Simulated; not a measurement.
**Run report: P, band-structure calculation**

System: P (slab, 4 atoms in the cell).
Method: DFT PBE+D3(BJ), scalar-relativistic, plane waves, PAW, no spin polarisation.

The structure derives from an entry of the Crystallography Open Database. It belongs to a series of runs on one base structure; here: field of +0.10 V/A along the normal, atoms held. Figures and captions count atoms from 1; the log counts them from 0 in places.

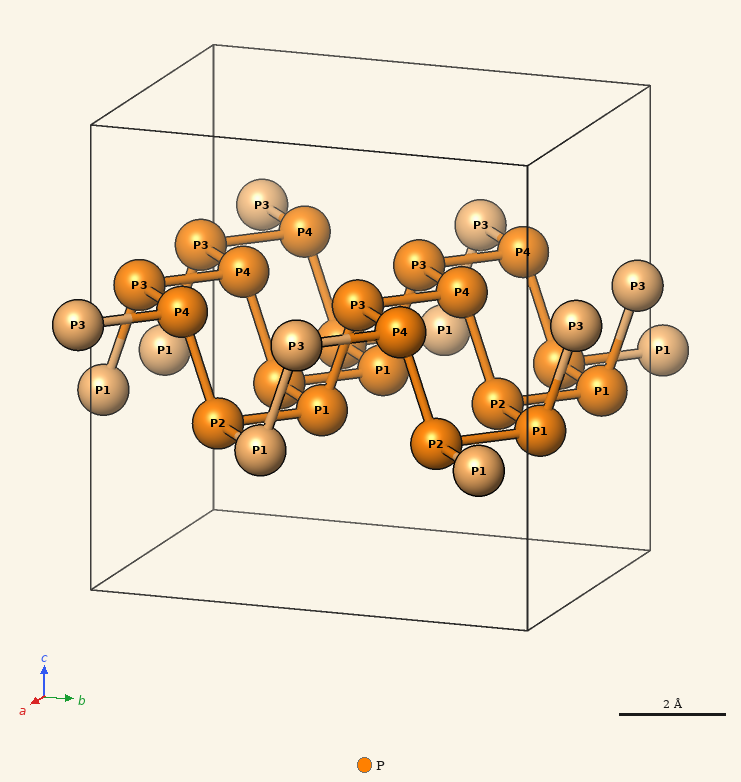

The structure as given in the input (ball-and-stick view of the 2 × 2 repeat of the cell, with the vacuum cut short, seen slightly off an axis; neighbours outside the cell are drawn fainter; atoms are numbered from 1 in the order of the input).

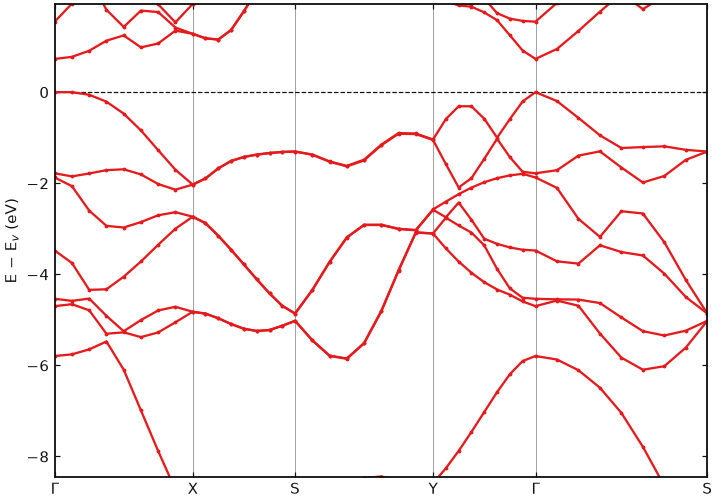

Band structure along Γ–X–S–Y–Γ–S, with energies from the valence-band top. There is a gap of 0.73 eV on this path, direct, at Γ.

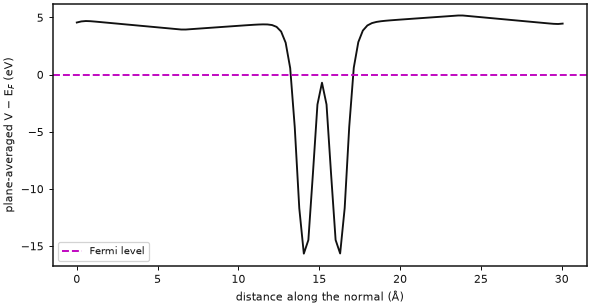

Plane average of the electrostatic potential energy of an electron across the cell, from the Fermi level.

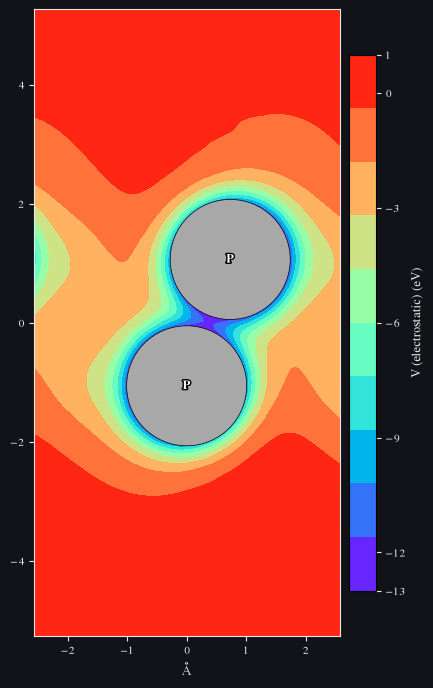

Electrostatic potential energy of an electron on the (100) plane of the calculation cell, a cut from vacuum to vacuum. Grey discs, where drawn, cover atomic cores. In a PAW calculation such maps are meaningful between the atoms, not at the nuclei.

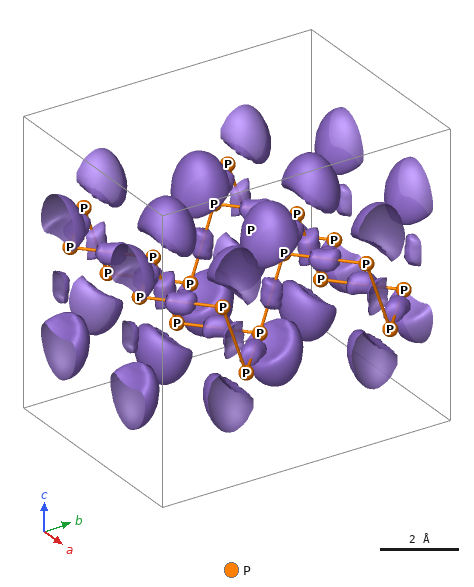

Isosurface of the electron localisation function at 0.85 (purple), seen at an oblique angle. Core shells and regions of very low density are left out. Sticks mark near contacts. Counts are for one cell; the picture repeats the cell along the surface. Along the contacts the grid gives the following. P–P (2.22 Å): the ELF peaks at about 0.90 between the atoms, which marks a shared electron pair.

The input and output of the run follow.

**Input file**
```yaml
crystal:
  lattice:
    - [3.2961869542, 0.0, 0.0]
    - [0.0, 4.4391554997, 0.0]
    - [0.0, 0.0, 30.3367098474]
  atoms:
    - { symbol: P, position: [0.5, 0.917495154, 0.4650077627] }
    - { symbol: P, position: [0.0, 0.582504846, 0.4650077627] }
    - { symbol: P, position: [0.5, 0.082504846, 0.5349922373] }
    - { symbol: P, position: [0.0, 0.417495154, 0.5349922373] }
  periodic: [true, true, false]
basis:
  ecutwfc: 420
kpoints:
  mp_grid: { grid: [10, 8, 1] }
  band_path:
    path:
      - [0, 0, 0]
      - [0.5, 0, 0]
      - [0.5, 0.5, 0]
      - [0, 0.5, 0]
      - [0, 0, 0]
      - [0.5, 0.5, 0]
    npoints: 8
hamiltonian:
  xc: pbe
  dispersion: d3bj
scf:
  occupations: { method: gaussian, width: 0.02 }
output:
  forces: true
  stress: true
  eigenvalues: true
  write_density: true
  write_potential: true
  elf: true
  volumetric_format: npy
efield:
  axis: 3
  amplitude: 0.1
```

Command:
```bash
dft run input.yaml --threads 1 --pin off --max-ram 2560MiB --backend cpu --events-out ev --progress --plain --runs-dir out
```

**What the program printed**
```
Engine: dft, x86_64-unknown-linux-gnu
Pseudopotentials: kind: paw
Pseudopotential: P, paw, valence charge 5, recommended cutoff 420 eV (normal), P.paw
Functional definition: PBE
  parameter kappa = 0.804
  parameter beta = 0.06672455060314922
  exchange = pbe_x(kappa = kappa, mu = beta*pi^2/3)
  correlation = pbe_c(beta = beta)
Crystal: 4 atoms, lattice volume = 443.895 Å³
Basis set: ecut = 420 eV, 8749 PW (Γ), exchange–correlation on 48×60×432 points (8 copies of the dense FFT grid, shifted against one another)
Bands: 14, of which v1, the nominal top of the filled ones, is band 10 counted from 1 (9 counted from 0)
Symmetry: 4 space group operations
k-points: 30 of 80
Non-local potential: P, projectors of the file, l = 0: 2, l = 1: 2, l = 2: 2
PAW form: soft (Blöchl's): semilocal exchange-correlation on the pseudo side does not see the compensation charge
PAW one-centre angular grid: P, 110 points (default); XC on 64 Gauss nodes
Initial density: superposition of atomic densities (neutral atoms: chi_scale 0, normalization atom, screened)
Initial wavefunctions: pseudopotential atomic-orbital guess
Functional: x = pbe(κ = 0.804, μ = 0.2195149727645171), c = pbe(β = 0.06672455060314922)
SCF iter   1: F=—  HF=-3023.828962 eV  |F-HF|=—  |Δ(HF+E_count)|=         —  Δρ=1.66e-2  dr2=8.97e-1  ethr=3.10e-3  p=0.038 e·Å  V_vac-E_F(+/−)=6.01/4.83 eV  ⟨swp⟩=13.1  Hψ=4589  notcnv=0
efield: sawtooth ramp at fractional position 0.7830 (placed from the atoms, in the widest stretch of the axis that holds none; the zero of the levels goes with the place), width 0.4341; the density the first Hamiltonian is built on has a dipole p = 0.038 e·Å; `efield.dipole_correction` is off, so that where the cell repeats along the axis the dipole's images put a field D = 1.55e-2 V/Å through it; the planar-averaged density in the ramp window peaks in size at 3.5e-7 e/Å³
preconditioner: auto → Resta (q_TF=auto, 1.627 Å⁻¹)  ε∞=1.8  [insulator: Δε(μ)=0.882 eV  Ē_g=8.939 eV  σ=0.020 eV  W_gap=1.00  n_scr=28 (ndim 8)  ℏωp=7.9 eV  f_vac=0.763  D(μ)=0.00/eV (n_scr^D=0)  ε∞_Penn≈1.8  vacuum switching on, ρ_ref=5.8e-3 e/Å³]
SCF iter   2: F=—  HF=-3023.658256 eV  |F-HF|=—  |Δ(HF+E_count)|=   1.71e-1  Δρ=8.43e-3  dr2=2.18e-1  ethr=3.10e-3  p=0.037 e·Å  V_vac-E_F(+/−)=5.52/4.33 eV  ⟨swp⟩=1.3  Hψ=683  notcnv=0
SCF iter   3: F=—  HF=-3023.625827 eV  |F-HF|=—  |Δ(HF+E_count)|=   3.24e-2  Δρ=8.70e-4  dr2=3.94e-3  ethr=1.09e-3  p=0.038 e·Å  V_vac-E_F(+/−)=5.11/3.92 eV  ⟨swp⟩=3.9  Hψ=998  notcnv=0
SCF iter   4: F=—  HF=-3023.624728 eV  |F-HF|=—  |Δ(HF+E_count)|=   1.10e-3  Δρ=3.11e-4  dr2=1.70e-3  ethr=1.97e-5  p=0.034 e·Å  V_vac-E_F(+/−)=5.15/3.92 eV  ⟨swp⟩=3.4  Hψ=1194  notcnv=0
SCF iter   5: F=—  HF=-3023.624680 eV  |F-HF|=—  |Δ(HF+E_count)|=   4.77e-5  Δρ=2.22e-4  dr2=2.28e-3  ethr=8.49e-6  p=0.041 e·Å  V_vac-E_F(+/−)=5.11/3.96 eV  ⟨swp⟩=3.1  Hψ=835  notcnv=0
SCF iter   6: F=—  HF=-3023.624423 eV  |F-HF|=—  |Δ(HF+E_count)|=   2.58e-4  Δρ=8.42e-5  dr2=1.43e-4  ethr=8.49e-6  p=0.038 e·Å  V_vac-E_F(+/−)=5.12/3.94 eV  ⟨swp⟩=2.1  Hψ=505  notcnv=0
SCF iter   7: F=—  HF=-3023.624394 eV  |F-HF|=—  |Δ(HF+E_count)|=   2.84e-5  Δρ=2.92e-5  dr2=5.35e-6  ethr=7.16e-7  p=0.037 e·Å  V_vac-E_F(+/−)=5.12/3.93 eV  ⟨swp⟩=3.0  Hψ=886  notcnv=0
SCF iter   8: F=—  HF=-3023.624443 eV  |F-HF|=—  |Δ(HF+E_count)|=   4.83e-5  Δρ=4.52e-6  dr2=3.12e-7  ethr=2.68e-8  p=0.037 e·Å  V_vac-E_F(+/−)=5.12/3.93 eV  ⟨swp⟩=3.3  Hψ=926  notcnv=0
SCF iter   9: F=-3023.624443 eV  HF=-3023.624443 eV  |F-HF|=4.22e-9  |Δ(HF+E_count)|=   9.63e-9  Δρ=8.54e-7  dr2=7.89e-9  ethr=5.00e-10  p=0.037 e·Å  V_vac-E_F(+/−)=5.12/3.93 eV  ⟨swp⟩=17.5  Hψ=4896  notcnv=0
SCF 1 converged in 9 iterations: F = -3023.624443 eV  dr2 = 7.89e-9
  greatest PAW one-centre occupation: 0.810 electrons in one spin orbital (limit 2), on the P atom at site 3 (counted from 0), in its partial waves of l = 0
NSCF: frozen V_eff on 41 k-points
efield: sawtooth ramp at fractional position 0.7830 (kept from the solve that this one continues, or follows in the run), width 0.4341; the density the first Hamiltonian is built on has a dipole p = 0.037 e·Å; `efield.dipole_correction` is off, so that where the cell repeats along the axis the dipole's images put a field D = 1.51e-2 V/Å through it; the planar-averaged density in the ramp window peaks in size at 1.1e-7 e/Å³
SCF converged after 9 iterations
Free energy (F): -3023.624443 eV
Harris-Foulkes:  -3023.624443 eV  (|F-HF|=4.22e-9)
Internal energy: -3023.624443 eV  (E = F + TS)
E sigma→0 (E₀):  -3023.624443 eV
Fermi energy:    -4.555264 eV
Dipole field:    D = 0.015105 V/Å  (p = 0.037054 e·Å, saw-weighted)
Work function:   not extracted (applied field tilts the vacuum); planar V_es + V_field profile in the machine report
Levels:          The Fermi level and band energies are counted from a zero that moves with the ramp; work functions are not
--- Per-component energies (eV) ---
  E_band       = -222.649546
  E_kinetic    = 280.069888
  E_local      = -15583.912650  (includes V_loc(G=0)·N_el)
  E_nonlocal   = 135.741945
  E_hartree    = 7608.553521
  E_xc         = -244.871804
  E_vxc        = -241.518072  (∫ρ·V_xc dr)
  E_paw        = -2277.348160  (= ΣΔE_a)
  E_vpaw       = -30.137200  (= ΣTr[D̂ρ^β])
  E_aug_tail   = 0.000013  (compensation charges beyond the density's cutoff)
  E_efield     = -0.003705  (sawtooth field / dipole correction)
  E_vefield    = -0.003705  (∫n·V_field dr)
  E_ewald      = 7059.135714
  E_disp       = -0.989205  (pairwise vdW)
  E_smearing   = -0.000000  (= −TS)
  E_closure    = -0.000000  (closes the sum)
  Σ components = -3023.624443   (vs F -3023.624443, Δ=0.00e0)
--- Forces (eV/Å), atoms counted from 1 ---
  atom   1  P      0.00000000    -0.00136025    -0.00071882
  atom   2  P     -0.00000000     0.00136025    -0.00071882
  atom   3  P     -0.00000000    -0.00170896     0.00072629
  atom   4  P      0.00000000     0.00170896     0.00072629
  max |Σ_I F_I| component: 1.49e-5 eV/Å
--- 2D stress c σ (N/m, compression-positive) ---
       -0.011527      -0.000000      -0.000000
       -0.000000       0.005693       0.000000
        0.000000       0.000000       0.000000
  P = ½ c Tr σ = -0.0029 N/m
--- Band table (eV; the first three rows and the last of 30) ---
  k-point 0: bands = ["-20.0960", "-17.4794", "-13.9601", "-10.7149", "-9.6196", "-9.4582", "-8.3978", "-6.7947", "-6.7025", "-4.9199", "-4.1907", "-3.3725", "-2.2218", "-1.4775"]
  k-point 1: bands = ["-20.0117", "-17.5691", "-14.0645", "-11.1140", "-9.3686", "-9.2303", "-8.3317", "-6.7486", "-6.3470", "-5.5110", "-3.6724", "-3.3050", "-2.3870", "-1.5898"]
  k-point 2: bands = ["-19.7640", "-17.8580", "-14.1593", "-11.9430", "-9.0938", "-8.2859", "-8.1407", "-6.8985", "-6.3838", "-5.5055", "-3.1695", "-2.8647", "-2.8126", "-1.7641"]
  k-point 29: bands = ["-16.8270", "-16.8270", "-14.7741", "-14.7741", "-9.9425", "-9.9425", "-9.7827", "-9.7827", "-6.2245", "-6.2245", "-2.5255", "-2.5255", "-0.6742", "-0.6742"]
```

**Key numbers**

| quantity | value |
| --- | --- |
| outcome | converged |
| electrons treated | 20 |
| free energy | −3023.6244 eV |
| Fermi energy | −4.555 eV |
| gap on the k-point mesh | 0.73 eV |
| gap on the band path | 0.73 eV |
| largest force (length of the vector) | 0.002 eV/Å |
| hardware | 1 thread of Intel Xeon @ 2.50GHz (Skylake/Cascade Lake), 189 GiB of memory available, shared host |
| wall time | 64 s |
| peak memory | 0.57 GiB |
